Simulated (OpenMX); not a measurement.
Consider Cd.

```xyz
4
Lattice="4.4683 2.5798 0.0000 -1.4894 2.5798 0.0000 0.0000 0.0000 5.6177" Properties=species:S:1:pos:R:3 pbc="T T T"
Cd    0.7298    2.1412    1.4274
Cd    3.7087    2.1412    1.4274
Cd    0.7655    0.4487    4.1903
Cd    2.2549    3.0285    4.1903
```

Space group P-1; changed on purpose from its base cell (atoms moved at random by about 0.05 A).

Level of theory: Kohn-Sham DFT of a periodic cell, LDA-PW92, spin-orbit coupling, OpenMX 2013 LDA set (OpenMX 3.8.5).

**What will maps of the valence pseudo-density show?**

Cd–Cd (2.98 Å): the density is about 0.18 e/Å³ at the midpoint.

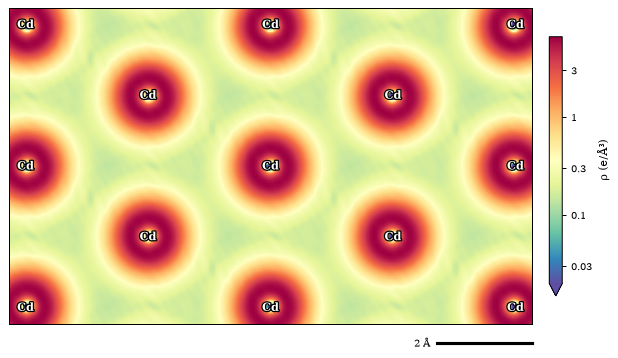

Computed valence pseudo-density on the (001) plane of the standardised cell. 

In a pseudopotential calculation such maps are meaningful between the atoms, not at the nuclei.

Timing: the OpenMX run behind this (2 atoms in its input) needed 1.8 min on one thread of Arm Neoverse V1. The host was shared, so the time is rough.
